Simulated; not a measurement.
The crystal is CaS (Oldhamite).

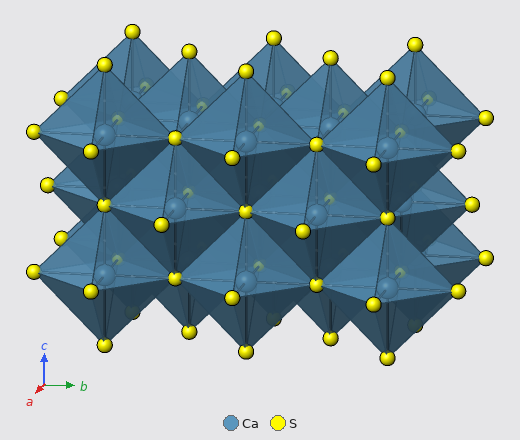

The structure (calcium blue, sulfur yellow). 1×2×1 conventional cells are drawn. Some periodic images of atoms are drawn too.

The database entry behind the starting cell differs from later determinations by our own check (0.1 to 0.3 % short, probably kX units), so it need not match the best structure at ambient conditions.

It takes space group Fm-3m (No. 225, cubic). Conventional cell: a = 5.686 Å, b = 5.686 Å, c = 5.686 Å, α = 90.00°, β = 90.00°, γ = 90.00°. Nearest to Ca lie 6 S at 2.84 Å. S has 6 Ca at 2.84 Å nearest. Farther neighbours and most contacts between anions are not listed.

```xyz
2
Lattice="0.0000 2.8430 2.8430 2.8430 0.0000 2.8430 2.8430 2.8430 0.0000" Properties=species:S:1:pos:R:3 pbc="T T T"
Ca    0.0000    0.0000    0.0000
S     2.8430    2.8430    2.8430
```

The cell and positions come from the Crystallography Open Database and are kept as given unless a step says otherwise.

Gaps computed with an electronic-structure code without a self-energy: LDA 2.14 eV, PBE 2.35 eV and DDH-PBE0 3.74 eV.

**Question.** Estimate the G0W0@PBE gap with 6×6×6 mesh, 295 empty bands, screening to 200 eV, PAW set soft_1 files.

About 4.19 eV: on its mesh the run moves the gap from 2.35 eV by +1.84 eV. Among the scalar-relativistic levels given, DDH-PBE0 is nearest (−0.45 eV). Bands and cutoff are finite, so the gap is not at the basis limit. The miss can reach some tenths of an eV and take either sign; the mesh is an error of its own.

Wall times in the study that this comes from, which may hold more runs than are used here (CaS, 2 atoms, cutoff 420 eV), all on 1 × NVIDIA GB200 (shared by up to 2 runs) with 24 threads of Arm Neoverse V2, shared host:

| run | level | k-mesh | empty bands | screening cutoff | frequencies | wall time |
| --- | --- | --- | --- | --- | --- | --- |
| SCF and bands | PBE | 8×8×8 | – | – | – | 1.8 s |
| G0W0 | PBE | 6×6×6 | 295 | 200 eV | contour deformation | 5.8 s |
| SCF and bands | LDA | 8×8×8 | – | – | – | 1.4 s |
| SCF and bands | dielectric-dependent PBE0 | 4×4×4 | – | – | – | 4.6 s |

[Paths, hosts, dates, memory and timing lines, banners, echoed tables and standing remarks are left out of the program output.]

[Logs are printed without paths, hosts, clocks, repeated set-up lines and the standing remarks that a program may print on its own settings, such as how far it seeks lower states.]

[Runs of the session that timed out or met a known fault of the program may be left out.]

[Cells called generated may have been cut or substituted from an entry of the Crystallography Open Database or the Materials Project.]

[Hosts, paths, dates, database ids (printed as entryN), source tags and the programs' standing remarks are cut or masked in the printed files.]
